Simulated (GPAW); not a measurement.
# SnO2 (Cassiterite): convergence and level of theory in optics, part 2 of 2

How far do the settings move the optical read-outs of SnO2 (Cassiterite)?

GPAW 26.7.0; DFT, PBE, plane-wave PAW (GPAW data sets), scalar-relativistic, RPA, optical limit.

So far. Step 5 (Scissors of 3 eV): ε∞ goes from 4.23 to 3.36, at about the same cost with the bands' step included (this step alone took 67 s, against 67 s). Step 6 (ALDA kernel): ε∞ goes from 4.23 to 4.29, at about the same cost with the bands' step included (this step alone took 81 s, against 67 s).

## (7) ALDA kernel with scissors of 0.5 eV (continued)

Level of this step: DFT, PBE, plane-wave PAW (GPAW data sets), scalar-relativistic, linear-response TDDFT with the ALDA kernel, optical limit (GPAW).

The Im ε, E ∥ x has structure finer than the step of the table below, so its rows give means over 0.5 eV, whole bins alone (the curve runs from 0 to 14.0 eV). Peaks (eV: height): base run 3.06: 1.52, 6.93: 4.03, 9.82: 4.55; ALDA kernel with scissors of 0.5 eV 3.55: 1.53, 7.44: 4.01, 10.31: 4.72.

The runs together, line E ∥ x. The Im ε, E ∥ x by photon energy; means over each step:

```tsv
photon energy (eV)	base run	ALDA kernel with scissors of 0.5 eV
0.5	0.0120	0.00810
1.0	0.0287	0.0180
1.5	0.0713	0.0335
2.0	0.399	0.0755
2.5	0.732	0.405
3.0	1.13	0.743
3.5	1.06	1.15
4.0	1.35	1.07
4.5	1.25	1.36
5.0	1.49	1.25
5.5	1.59	1.48
6.0	2.48	1.59
6.5	3.17	2.46
7.0	3.79	3.14
7.5	2.90	3.78
8.0	2.43	2.92
8.5	2.49	2.48
9.0	3.14	2.56
9.5	3.53	3.22
10.0	3.94	3.68
10.5	3.06	4.07
11.0	2.79	3.15
11.5	2.48	2.80
12.0	2.23	2.53
12.5	2.12	2.28
13.0	2.38	2.22
13.5	2.71	2.58
```

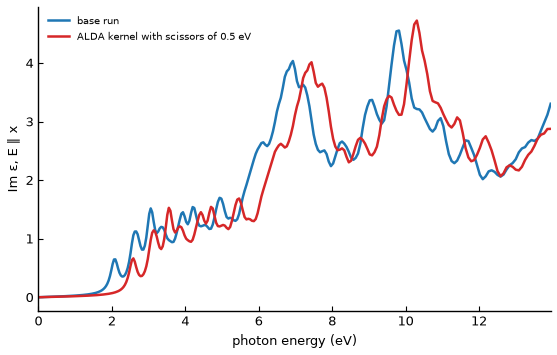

Im ε, E ∥ x against photon energy.

ε∞ goes from 4.23 to 4.09, at about the same cost with the bands' step included (this step alone took 80 s, against 67 s). Kernel and scissors change together here, so their effects are mixed.

## (8) ALDA kernel with scissors of 1 eV

Contents of df.py:

```python
from gpaw.response.df import DielectricFunction

df = DielectricFunction('full.gpw', frequencies={'type': 'nonlinear', 'domega0': 0.03, 'omega2': 8},
                        ecut=70,
                        eta=0.12,
                        nbands=66,
                        eshift=1,
                        txt='df.txt')
for direction in ['x', 'z']:
    df.get_dielectric_function(xc='ALDA', direction=direction, filename=f'df_{direction}.csv')
```

Launch:

```
> OMP_NUM_THREADS=1 python df.py
```

Numbers of over 12 decimals in the logs are rounded to 6 here.

Log:

```text
Using integrator: PointIntegrator
NonLinearFrequencyDescriptor(from 0.000 to 57.539 eV, 483 points)
Nonperiodic BCs:  [False False False]
Using integrator: PointIntegrator
NonLinearFrequencyDescriptor(from 0.000 to 57.539 eV, 483 points)
Nonperiodic BCs:  [False False False]

Calculating chi0 body with:
    Ground state adapter containing:
    Number of spins: 1
    Number of kpoints: 490
    Number of irreducible kpoints: 96
    Number of completely occupied states: 26
    Number of partially occupied states: 26

    Linear response parametrization:
    q_c: [0.0, 0.0, 0.0]
[...]
Calculating chi0 optical extensions with:
    Ground state adapter containing:
    Number of spins: 1
    Number of kpoints: 490
    Number of irreducible kpoints: 96
    Number of completely occupied states: 26
    Number of partially occupied states: 26

    Linear response parametrization:
    Number of frequency points: 483
    Planewave cutoff: 70.0
    Number of bands: 66
    Number of planewaves: 97
    Broadening (eta): 0.12
Integrating chi0 head and wings.

Symmetries of q_c:
    Direct symmetries (Uq -> q): 8
    Indirect symmetries (TUq -> q): 0
In total 8 allowed symmetries.

96 groups of equivalent kpoints. 80.408163% reduction.

Integral kind: spectral function wings
```

Elapsed: 80 s, on 1 thread of Arm Neoverse V1, shared host; peak memory 1.1 GiB.

Read-outs, printed or worked out from the files:

| Quantity | Value |
| --- | --- |
| electronic dielectric constant ε∞, mean over x, y and z (by symmetry where fewer were run) | 3.913 |
| main peak of Im epsilon, first axis | 10.79 eV |

The Im ε, E ∥ x has structure finer than the step of the table below, so its rows give means over 0.5 eV, whole bins alone (the curve runs from 0 to 14.0 eV). Peaks (eV: height): base run 3.06: 1.52, 6.93: 4.03, 9.82: 4.55; ALDA kernel with scissors of 1 eV 4.07: 1.54, 7.91: 4.01, 10.81: 4.72.

The runs together, line E ∥ x. The Im ε, E ∥ x by photon energy; means over each step:

```tsv
photon energy (eV)	base run	ALDA kernel with scissors of 1 eV
0.5	0.0120	0.00589
1.0	0.0287	0.0126
1.5	0.0713	0.0215
2.0	0.399	0.0364
2.5	0.732	0.0780
3.0	1.13	0.407
3.5	1.06	0.744
4.0	1.35	1.15
4.5	1.25	1.07
5.0	1.49	1.36
5.5	1.59	1.25
6.0	2.48	1.48
6.5	3.17	1.59
7.0	3.79	2.46
7.5	2.90	3.14
8.0	2.43	3.78
8.5	2.49	2.93
9.0	3.14	2.48
9.5	3.53	2.56
10.0	3.94	3.22
10.5	3.06	3.68
11.0	2.79	4.08
11.5	2.48	3.15
12.0	2.23	2.80
12.5	2.12	2.53
13.0	2.38	2.28
13.5	2.71	2.23
```

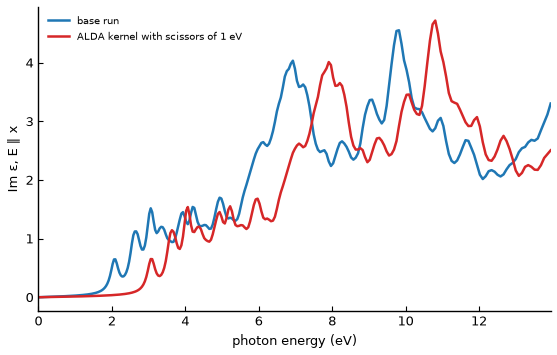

Im ε, E ∥ x against photon energy.

ε∞ goes from 4.23 to 3.91, at about the same cost with the bands' step included (this step alone took 80 s, against 67 s). Kernel and scissors change together here, so their effects are mixed.

## (9) The ladder

Times include the step that made the bands; memory is that of the last step alone.

Times are for 1 thread of Arm Neoverse V1, shared host. Results by setting:

```tsv
no.	run	electronic dielectric constant ε∞, mean over x, y and z (by symmetry where fewer were run)	time	memory (GiB)
1	dielectric function, RPA	4.228	11 min	0.49
2	scissors of 2 eV	3.582	11 min	0.49
3	scissors of 3 eV	3.362	11 min	0.49
4	ALDA kernel	4.291	11 min	1.1
5	ALDA kernel with scissors of 0.5 eV	4.087	11 min	1.1
6	ALDA kernel with scissors of 1 eV	3.913	11 min	1.1
```

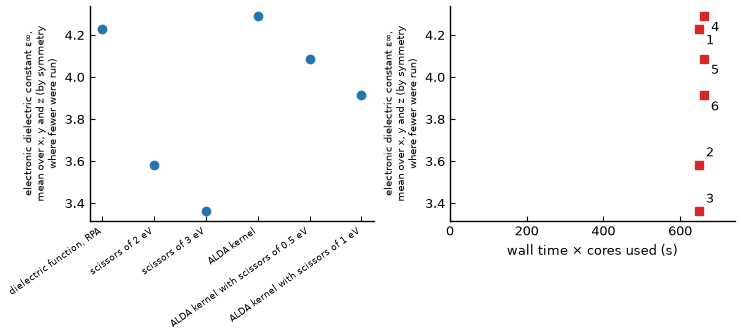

The series as plots; the last panel sets the first result against cost, with the runs numbered as in the table.

## (10) What came out

```
electronic dielectric constant ε∞, mean over x, y and z (by symmetry where fewer were run) (RPA) : 4.23
```

**Reading.** ε∞ moves most in “scissors of 3 eV” (-20 %), “scissors of 2 eV” (-15 %) and “ALDA kernel with scissors of 1 eV” (-7 %). On the mesh the gap is 1.29 eV and the least direct gap 1.29 eV. Across the runs of step 9 the electronic dielectric constant ε∞, mean over x, y and z (by symmetry where fewer were run) runs from 3.36 (scissors of 3 eV) to 4.29 (ALDA kernel). In the base spectrum excitons and phonon-assisted transitions are missing; PBE gaps are as a rule too small, which pulls the onset down and ε∞ up. Spin-orbit coupling is left out although heavy atoms are present. In this version of GPAW the matrix elements of the optical limit are incomplete, which can lower ε − 1 by up to a tenth where first-row anions or d states rule, and shift it by more in d metals. In the base run the sum runs over mesh points 0.20 Å⁻¹ apart with no interpolation, so peaks are partly noise of the mesh; over so small a direct gap single mesh points weigh heavily, so ε∞, n and their changes from run to run can be far off.

[Machine, clock and banner lines and Python warnings are left out of the logs.]

[Logs are printed without paths, hosts, clocks, repeated set-up lines and the standing remarks that a program may print on its own settings, such as how far it seeks lower states.]

[Hosts, paths, dates, database ids (printed as entryN), source tags and the programs' standing remarks are cut or masked in the printed files.]
